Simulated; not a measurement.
# Molecular dynamics, with input and output: Mg₈AuB₁₆ (part 1 of 3)

Mg₈AuB₁₆ (slab, 25 atoms in the cell), computed with DFT PBE-D3(BJ), scalar-relativistic, plane waves, PAW, no spin polarisation.

The structure derives from an entry of the Crystallography Open Database. The input holds or restrains some coordinates. It belongs to a series of runs on one base structure; here: dynamics from the start. Figures and captions count atoms from 1; the log counts them from 0 in places.

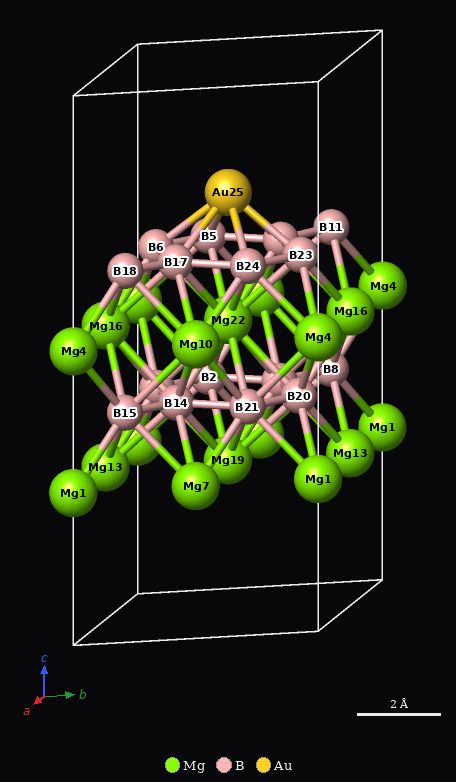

Figure 1. The starting structure (ball-and-stick view of the cell of the calculation, with the vacuum cut short, seen slightly off an axis; atoms are numbered from 1 in the order of the input). An atom can appear more than once, as a periodic image.

Summary

- outcome: finished
- mean temperature over the second half: 591 K
- trajectory: 300 steps, 300 fs
- ensemble: nvt_langevin
- temperature in the input: 700.0 K
- time step: 1 fs
- electrons treated: 147
- potential energy (free energy of the electrons) (last step): −31032.7870 eV
- Fermi energy (last step): 1.703 eV
- largest force (length of the vector) (last step), held atoms and coordinates included: 3.246 eV/Å
- hardware: 2 threads of AMD EPYC (Zen 5), 16 GiB of memory available, shared host
- wall time: 14 min (CPU time 29 min)
- peak memory: 1.3 GiB

The input asks for low accuracy. Spin–orbit coupling is left out, which matters for Au. So short a trajectory is not equilibrated.

Input
```yaml
accuracy: low
crystal:
  lattice:
    - [6.1646, 0.0, 0.0]
    - [-3.0823, 5.3387, 0.0]
    - [0.0, 0.0, 18.271915]
  atoms:
    - { symbol: Mg, position: [0.0, 0.0, 0.0547288] }
    - { symbol: B, position: [0.16678982, 0.33386724, 0.14786048] }
    - { symbol: B, position: [0.33350614, 0.1671412, 0.14783643] }
    - { symbol: Mg, position: [0.00053991, 0.00135398, 0.24748664] }
    - { symbol: B, position: [0.16066032, 0.33191512, 0.3392626] }
    - { symbol: B, position: [0.33079468, 0.16206616, 0.33913856] }
    - { symbol: Mg, position: [0.0, 0.5, 0.0547288] }
    - { symbol: B, position: [0.16692153, 0.83397855, 0.14913817] }
    - { symbol: B, position: [0.3335111, 0.66733646, 0.14786812] }
    - { symbol: Mg, position: [0.00054175, 0.50130877, 0.2474577] }
    - { symbol: B, position: [0.16736471, 0.83552482, 0.3418509] }
    - { symbol: B, position: [0.33042586, 0.67196422, 0.33940474] }
    - { symbol: Mg, position: [0.5, 0.0, 0.0547288] }
    - { symbol: B, position: [0.66695323, 0.33386547, 0.14781962] }
    - { symbol: B, position: [0.83355561, 0.16725017, 0.1490952] }
    - { symbol: Mg, position: [0.50060442, 0.0013685, 0.24747298] }
    - { symbol: B, position: [0.67057901, 0.33197142, 0.33923219] }
    - { symbol: B, position: [0.83404954, 0.1687822, 0.34196991] }
    - { symbol: Mg, position: [0.5, 0.5, 0.0547288] }
    - { symbol: B, position: [0.66699492, 0.83409547, 0.14786412] }
    - { symbol: B, position: [0.8336766, 0.66734148, 0.14783189] }
    - { symbol: Mg, position: [0.50058285, 0.5014764, 0.24567497] }
    - { symbol: B, position: [0.67075831, 0.84213154, 0.33947607] }
    - { symbol: B, position: [0.84080148, 0.67189168, 0.33932501] }
    - { symbol: Au, position: [0.50053462, 0.50207857, 0.41887535] }
basis:
  ecutwfc: 420.0
kpoints:
  mp_grid: { grid: [3, 3, 1] }
hamiltonian:
  xc: pbe
  dispersion: d3bj
scf:
  occupations: { method: fermi_dirac, width: 0.1 }
  lower_state_search: "off"
md:
  timestep: 1
  n_steps: 300
  ensemble: nvt_langevin
  temperature: 700.0
  initial_velocities: maxwell_boltzmann
  seed: 182872
  friction: 0.01
  constraints: [{ sites: [0, 6, 12, 18] }]
```

Command:
```bash
dft run input.yaml --threads 2 --pin off --max-ram 5120MiB --backend cpu --events-out ev --progress --plain --runs-dir out
```

What the program printed
```
Warning: md: disabling space-group detection — thermal motion breaks the input geometry's symmetry, so no spatial operation reduces the k-mesh or symmetrises the density; time reversal is kept, so that k and −k are solved as one point where they differ and the mesh holds both, and exact exchange and, on two spinor components, a DFT+U term hold to it where the run has them: on two components no moment then forms, and a state that bears one, which a typed moment (crystal.atoms[].spin; refused beside efield: under a hybrid functional) reaches, can lie lower, under hf by electronvolts; crystal.symmetry.detect: false (a key that needs symmetry detection or time reversal refuses this as the deck is read) with time_reversal: false beside it drops time reversal too
Engine: dft, x86_64-unknown-linux-gnu
Pseudopotentials: kind: paw
Pseudopotential: Mg, paw, valence charge 10, recommended cutoff 420 eV (normal), Mg.paw
Pseudopotential: B, paw, valence charge 3, recommended cutoff 420 eV (normal), B.paw
Pseudopotential: Au, paw, valence charge 19, recommended cutoff 420 eV (normal), Au.paw
Functional definition: PBE
  parameter kappa = 0.804
  parameter beta = 0.06672455060314922
  exchange = pbe_x(kappa = kappa, mu = beta*pi^2/3)
  correlation = pbe_c(beta = beta)
Crystal: 25 atoms, lattice volume = 601.346 Å³
Basis set: ecut = 420 eV, 11719 PW (Γ), exchange–correlation on 90×90×250 points (8 copies of the dense FFT grid, shifted against one another)
Bands: 99, of which v1, the nominal top of the filled ones, is band 74 counted from 1 (73 counted from 0)
Symmetry: 1 space group operations
k-points: 5 of 9 (time reversal used)
Non-local potential: Mg, projectors of the file, l = 0: 3, l = 1: 2, l = 2: 1
Non-local potential: B, projectors of the file, l = 0: 2, l = 1: 2, l = 2: 1
Non-local potential: Au, projectors of the file, l = 0: 3, l = 1: 2, l = 2: 2, l = 3: 1
PAW form: soft (Blöchl's): semilocal exchange-correlation on the pseudo side does not see the compensation charge
PAW one-centre angular grid: Mg, 110 points (default); XC on 64 Gauss nodes
PAW one-centre angular grid: B, 110 points (default); XC on 64 Gauss nodes
PAW one-centre angular grid: Au, 590 points (default); XC on 64 Gauss nodes
Initial density: superposition of atomic densities (neutral atoms: chi_scale 0, normalization atom), corrected by the library's trained network
Initial wavefunctions: pseudopotential atomic-orbital guess
Functional: x = pbe(κ = 0.804, μ = 0.2195149727645171), c = pbe(β = 0.06672455060314922)
SCF iter   1: F=—  HF=-31034.734885 eV  |F-HF|=—  |Δ(HF+E_count)|=         —  Δρ=4.98e-3  dr2=3.41e0  ethr=1.77e-3  ⟨swp⟩=9.0  Hψ=2288  notcnv=0  defer=29
preconditioner: auto → LDOS  [metal: Δε(μ)=0.177 eV  Ē_g=8.740 eV  σ=0.100 eV  W_gap=0.37  n_scr=108 (ndim 8)  ℏωp=13.1 eV  f_vac=0.476  D(μ)=6.58/eV (n_scr^D=38)  β→1.0]
SCF iter   2: F=—  HF=-31034.637919 eV  |F-HF|=—  |Δ(HF+E_count)|=   9.70e-2  Δρ=3.17e-3  dr2=3.53e-1  ethr=1.77e-3  ⟨swp⟩=2.2  Hψ=689  notcnv=0  defer=64
SCF iter   3: F=—  HF=-31034.589522 eV  |F-HF|=—  |Δ(HF+E_count)|=   4.84e-2  Δρ=6.69e-4  dr2=1.73e-2  ethr=2.40e-4  ⟨swp⟩=2.0  Hψ=644  notcnv=0  defer=64
SCF iter   4: F=—  HF=-31034.588428 eV  |F-HF|=—  |Δ(HF+E_count)|=   1.09e-3  Δρ=1.25e-4  dr2=2.08e-4  ethr=1.18e-5  ⟨swp⟩=2.0  Hψ=579  notcnv=0  defer=64
SCF iter   5: F=—  HF=-31034.588597 eV  |F-HF|=—  |Δ(HF+E_count)|=   1.69e-4  Δρ=4.38e-5  dr2=3.61e-5  ethr=1.41e-7  ⟨swp⟩=3.2  Hψ=830  notcnv=0  defer=64
SCF iter   6: F=—  HF=-31034.588693 eV  |F-HF|=—  |Δ(HF+E_count)|=   9.63e-5  Δρ=1.59e-5  dr2=2.87e-6  ethr=2.46e-8  ⟨swp⟩=2.2  Hψ=602  notcnv=0  defer=64
SCF iter   7: F=—  HF=-31034.588672 eV  |F-HF|=—  |Δ(HF+E_count)|=   2.15e-5  Δρ=5.44e-6  dr2=4.22e-7  ethr=1.95e-9  ⟨swp⟩=2.8  Hψ=756  notcnv=0  defer=64
SCF iter   8: F=—  HF=-31034.588672 eV  |F-HF|=—  |Δ(HF+E_count)|=   2.97e-8  Δρ=1.66e-6  dr2=3.49e-8  ethr=2.87e-10  ⟨swp⟩=2.4  Hψ=714  notcnv=0  defer=64
SCF iter   9: F=-31034.588672 eV  HF=-31034.588672 eV  |F-HF|=1.96e-9  |Δ(HF+E_count)|=   2.45e-8  Δρ=5.08e-7  dr2=3.47e-9  ethr=1.70e-11  ⟨swp⟩=5.0  Hψ=1609  notcnv=0
SCF 1 converged in 9 iterations: F = -31034.588672 eV  dr2 = 3.47e-9
  greatest PAW one-centre occupation: 1.000 electrons in one spin orbital (limit 2), on the Au atom at site 24 (counted from 0), in its partial waves of l = 0
md step     0: t =     0.00 fs  T =   700.0 K  F+E_penalty+E_count = -31034.58867156 eV  E_kin = 1.900122 eV  (9 SCF iters)
Initial density: handed on by an earlier stage of this run
Initial wavefunctions: those handed on with the density
iter 1 solved again at ethr=1.38e-5 eV; its pass at ethr=3.10e-3 eV (dr2=2.03e-2 eV) is discarded
SCF iter   1: F=—  HF=-31034.578785 eV  |F-HF|=—  |Δ(HF+E_count)|=         —  Δρ=1.54e-3  dr2=2.08e-2  ethr=1.38e-5  ⟨swp⟩=3.8  Hψ=2192  notcnv=0
preconditioner: auto → LDOS  [metal: Δε(μ)=0.190 eV  Ē_g=8.672 eV  σ=0.100 eV  W_gap=0.37  n_scr=108 (ndim 8)  ℏωp=13.1 eV  f_vac=0.475  D(μ)=6.71/eV (n_scr^D=38)  β→1.0]
SCF iter   2: F=—  HF=-31034.575246 eV  |F-HF|=—  |Δ(HF+E_count)|=   3.54e-3  Δρ=8.00e-4  dr2=8.23e-3  ethr=1.38e-5  ⟨swp⟩=2.0  Hψ=725  notcnv=0
SCF iter   3: F=—  HF=-31034.572944 eV  |F-HF|=—  |Δ(HF+E_count)|=   2.30e-3  Δρ=9.51e-5  dr2=9.28e-5  ethr=5.60e-6  ⟨swp⟩=2.0  Hψ=690  notcnv=0
SCF iter   4: F=—  HF=-31034.573009 eV  |F-HF|=—  |Δ(HF+E_count)|=   6.50e-5  Δρ=3.11e-5  dr2=8.56e-6  ethr=6.32e-8  ⟨swp⟩=2.8  Hψ=821  notcnv=0
SCF iter   5: F=—  HF=-31034.572983 eV  |F-HF|=—  |Δ(HF+E_count)|=   2.64e-5  Δρ=9.52e-6  dr2=8.57e-7  ethr=5.82e-9  ⟨swp⟩=2.6  Hψ=892  notcnv=0
SCF iter   6: F=—  HF=-31034.572983 eV  |F-HF|=—  |Δ(HF+E_count)|=   1.06e-7  Δρ=3.12e-6  dr2=8.73e-8  ethr=5.83e-10  ⟨swp⟩=2.2  Hψ=848  notcnv=0
SCF iter   7: F=-31034.572983 eV  HF=-31034.572983 eV  |F-HF|=1.23e-9  |Δ(HF+E_count)|=   3.41e-8  Δρ=9.60e-7  dr2=1.20e-8  ethr=1.70e-11  ⟨swp⟩=5.0  Hψ=1622  notcnv=0
SCF 2 converged in 7 iterations: F = -31034.572983 eV  dr2 = 1.20e-8
md step     1: t =     1.00 fs  T =   680.7 K  F+E_penalty+E_count = -31034.57298318 eV  E_kin = 1.847800 eV  (7 SCF iters)
[... from here on the SCF iterations and repeated set-up lines of each step are left out, up to the last step ...]
md step     2: t =     2.00 fs  T =   675.6 K  F+E_penalty+E_count = -31034.52593329 eV  E_kin = 1.833830 eV  (7 SCF iters)
md step     3: t =     3.00 fs  T =   645.7 K  F+E_penalty+E_count = -31034.45010655 eV  E_kin = 1.752846 eV  (7 SCF iters)
md step     4: t =     4.00 fs  T =   633.3 K  F+E_penalty+E_count = -31034.35122816 eV  E_kin = 1.718936 eV  (7 SCF iters)
md step     5: t =     5.00 fs  T =   607.2 K  F+E_penalty+E_count = -31034.23464088 eV  E_kin = 1.648258 eV  (5 SCF iters)
md step     6: t =     6.00 fs  T =   549.0 K  F+E_penalty+E_count = -31034.10686784 eV  E_kin = 1.490243 eV  (6 SCF iters)
md step     7: t =     7.00 fs  T =   506.4 K  F+E_penalty+E_count = -31033.97410924 eV  E_kin = 1.374561 eV  (5 SCF iters)
md step     8: t =     8.00 fs  T =   488.2 K  F+E_penalty+E_count = -31033.84046854 eV  E_kin = 1.325075 eV  (5 SCF iters)
md step     9: t =     9.00 fs  T =   476.1 K  F+E_penalty+E_count = -31033.71325131 eV  E_kin = 1.292326 eV  (5 SCF iters)
md step    10: t =    10.00 fs  T =   457.3 K  F+E_penalty+E_count = -31033.59781404 eV  E_kin = 1.241203 eV  (7 SCF iters)
md step    11: t =    11.00 fs  T =   459.1 K  F+E_penalty+E_count = -31033.49184122 eV  E_kin = 1.246267 eV  (5 SCF iters)
md step    12: t =    12.00 fs  T =   422.6 K  F+E_penalty+E_count = -31033.40040297 eV  E_kin = 1.147148 eV  (5 SCF iters)
md step    13: t =    13.00 fs  T =   393.0 K  F+E_penalty+E_count = -31033.32976373 eV  E_kin = 1.066754 eV  (6 SCF iters)
md step    14: t =    14.00 fs  T =   371.0 K  F+E_penalty+E_count = -31033.28487739 eV  E_kin = 1.006997 eV  (5 SCF iters)
md step    15: t =    15.00 fs  T =   328.2 K  F+E_penalty+E_count = -31033.25974231 eV  E_kin = 0.890899 eV  (5 SCF iters)
md step    16: t =    16.00 fs  T =   301.6 K  F+E_penalty+E_count = -31033.24135114 eV  E_kin = 0.818784 eV  (5 SCF iters)
md step    17: t =    17.00 fs  T =   282.2 K  F+E_penalty+E_count = -31033.22609163 eV  E_kin = 0.766087 eV  (5 SCF iters)
md step    18: t =    18.00 fs  T =   329.4 K  F+E_penalty+E_count = -31033.20793042 eV  E_kin = 0.894051 eV  (5 SCF iters)
md step    19: t =    19.00 fs  T =   333.7 K  F+E_penalty+E_count = -31033.18201142 eV  E_kin = 0.905899 eV  (5 SCF iters)
md step    20: t =    20.00 fs  T =   352.3 K  F+E_penalty+E_count = -31033.14936007 eV  E_kin = 0.956283 eV  (7 SCF iters)
md step    21: t =    21.00 fs  T =   392.6 K  F+E_penalty+E_count = -31033.10759778 eV  E_kin = 1.065813 eV  (6 SCF iters)
md step    22: t =    22.00 fs  T =   390.5 K  F+E_penalty+E_count = -31033.05917022 eV  E_kin = 1.059989 eV  (5 SCF iters)
md step    23: t =    23.00 fs  T =   383.3 K  F+E_penalty+E_count = -31033.00729122 eV  E_kin = 1.040501 eV  (5 SCF iters)
md step    24: t =    24.00 fs  T =   380.2 K  F+E_penalty+E_count = -31032.95725621 eV  E_kin = 1.031994 eV  (5 SCF iters)
md step    25: t =    25.00 fs  T =   355.6 K  F+E_penalty+E_count = -31032.91348450 eV  E_kin = 0.965377 eV  (5 SCF iters)
md step    26: t =    26.00 fs  T =   356.0 K  F+E_penalty+E_count = -31032.87508600 eV  E_kin = 0.966258 eV  (5 SCF iters)
md step    27: t =    27.00 fs  T =   387.5 K  F+E_penalty+E_count = -31032.84370335 eV  E_kin = 1.051963 eV  (5 SCF iters)
md step    28: t =    28.00 fs  T =   404.5 K  F+E_penalty+E_count = -31032.82245538 eV  E_kin = 1.097997 eV  (5 SCF iters)
md step    29: t =    29.00 fs  T =   398.4 K  F+E_penalty+E_count = -31032.81243213 eV  E_kin = 1.081508 eV  (5 SCF iters)
md step    30: t =    30.00 fs  T =   403.5 K  F+E_penalty+E_count = -31032.80714555 eV  E_kin = 1.095214 eV  (7 SCF iters)
md step    31: t =    31.00 fs  T =   364.2 K  F+E_penalty+E_count = -31032.80450225 eV  E_kin = 0.988540 eV  (5 SCF iters)
md step    32: t =    32.00 fs  T =   351.7 K  F+E_penalty+E_count = -31032.80614860 eV  E_kin = 0.954790 eV  (5 SCF iters)
md step    33: t =    33.00 fs  T =   380.1 K  F+E_penalty+E_count = -31032.81391940 eV  E_kin = 1.031813 eV  (5 SCF iters)
md step    34: t =    34.00 fs  T =   392.8 K  F+E_penalty+E_count = -31032.83054328 eV  E_kin = 1.066209 eV  (5 SCF iters)
md step    35: t =    35.00 fs  T =   434.0 K  F+E_penalty+E_count = -31032.85477324 eV  E_kin = 1.177974 eV  (5 SCF iters)
md step    36: t =    36.00 fs  T =   453.1 K  F+E_penalty+E_count = -31032.87748910 eV  E_kin = 1.229851 eV  (5 SCF iters)
md step    37: t =    37.00 fs  T =   481.1 K  F+E_penalty+E_count = -31032.89824592 eV  E_kin = 1.305994 eV  (6 SCF iters)
md step    38: t =    38.00 fs  T =   484.9 K  F+E_penalty+E_count = -31032.91778272 eV  E_kin = 1.316177 eV  (6 SCF iters)
md step    39: t =    39.00 fs  T =   475.2 K  F+E_penalty+E_count = -31032.93712970 eV  E_kin = 1.289996 eV  (5 SCF iters)
md step    40: t =    40.00 fs  T =   494.0 K  F+E_penalty+E_count = -31032.95567403 eV  E_kin = 1.340971 eV  (7 SCF iters)
md step    41: t =    41.00 fs  T =   498.7 K  F+E_penalty+E_count = -31032.96948597 eV  E_kin = 1.353707 eV  (5 SCF iters)
md step    42: t =    42.00 fs  T =   488.0 K  F+E_penalty+E_count = -31032.97675534 eV  E_kin = 1.324604 eV  (5 SCF iters)
md step    43: t =    43.00 fs  T =   547.1 K  F+E_penalty+E_count = -31032.97778860 eV  E_kin = 1.485078 eV  (5 SCF iters)
md step    44: t =    44.00 fs  T =   485.2 K  F+E_penalty+E_count = -31032.98213734 eV  E_kin = 1.317109 eV  (6 SCF iters)
md step    45: t =    45.00 fs  T =   503.1 K  F+E_penalty+E_count = -31032.99176058 eV  E_kin = 1.365535 eV  (5 SCF iters)
md step    46: t =    46.00 fs  T =   500.6 K  F+E_penalty+E_count = -31032.99836567 eV  E_kin = 1.358946 eV  (5 SCF iters)
md step    47: t =    47.00 fs  T =   485.7 K  F+E_penalty+E_count = -31033.00194044 eV  E_kin = 1.318378 eV  (5 SCF iters)
md step    48: t =    48.00 fs  T =   505.6 K  F+E_penalty+E_count = -31033.00530309 eV  E_kin = 1.372380 eV  (5 SCF iters)
md step    49: t =    49.00 fs  T =   491.6 K  F+E_penalty+E_count = -31033.00423856 eV  E_kin = 1.334441 eV  (5 SCF iters)
md step    50: t =    50.00 fs  T =   509.6 K  F+E_penalty+E_count = -31033.00446222 eV  E_kin = 1.383385 eV  (7 SCF iters)
md step    51: t =    51.00 fs  T =   578.2 K  F+E_penalty+E_count = -31033.01159762 eV  E_kin = 1.569589 eV  (6 SCF iters)
md step    52: t =    52.00 fs  T =   552.2 K  F+E_penalty+E_count = -31033.01990196 eV  E_kin = 1.498944 eV  (5 SCF iters)
md step    53: t =    53.00 fs  T =   558.2 K  F+E_penalty+E_count = -31033.03046411 eV  E_kin = 1.515113 eV  (5 SCF iters)
md step    54: t =    54.00 fs  T =   560.1 K  F+E_penalty+E_count = -31033.03993350 eV  E_kin = 1.520328 eV  (5 SCF iters)
md step    55: t =    55.00 fs  T =   536.8 K  F+E_penalty+E_count = -31033.04587723 eV  E_kin = 1.457234 eV  (5 SCF iters)
md step    56: t =    56.00 fs  T =   507.2 K  F+E_penalty+E_count = -31033.05100441 eV  E_kin = 1.376733 eV  (5 SCF iters)
md step    57: t =    57.00 fs  T =   512.9 K  F+E_penalty+E_count = -31033.05349865 eV  E_kin = 1.392152 eV  (5 SCF iters)
```
